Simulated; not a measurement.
# Structure of Li₂ZrO₃

Li₂ZrO₃ in the monoclinic space group C2/c, a = 5.339 Å, b = 9.015 Å, c = 5.368 Å and β = 111.8°. This is the relaxed structure, by PBEsol.

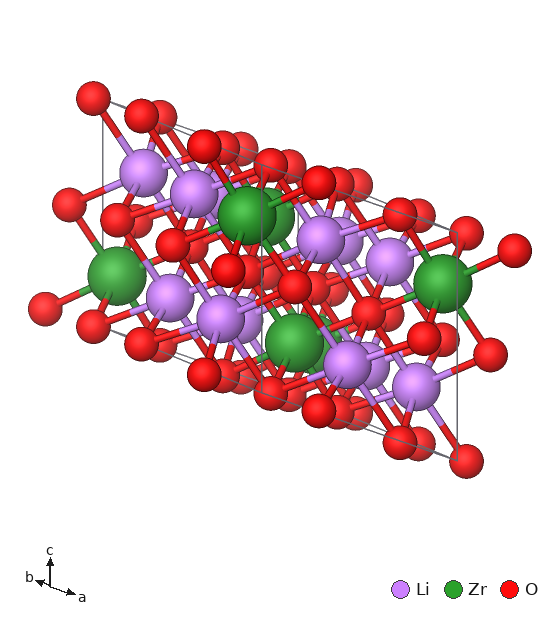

Thin lines mark the conventional cell. Atoms beyond the cell are drawn where they complete the neighbours of those inside.

Each Li has six O neighbours, 2.05–2.35 Å away, at the corners of an octahedron. Each Zr has six O neighbours, 2.08–2.11 Å away, at the corners of an octahedron. The LiO₆ octahedra share edges and corners with one another. The ZrO₆ octahedra share edges and corners with one another. Each O is bound to four Li and two Zr. Taken together, the bonds run through the whole crystal in three dimensions.

With 4 formula units in a cell of 240.0 Å³ the density is 4.24 g/cm³. The structure is taken as given: this run doesn't tell whether it is the form that the compound takes at room conditions.

Cost of the run (cell relaxation, PBEsol, Li2ZrO3, 12 atoms, k-mesh 6×6×6, cutoff 420 eV): 34 s of wall time on 4 threads of Arm Neoverse V1, shared host.
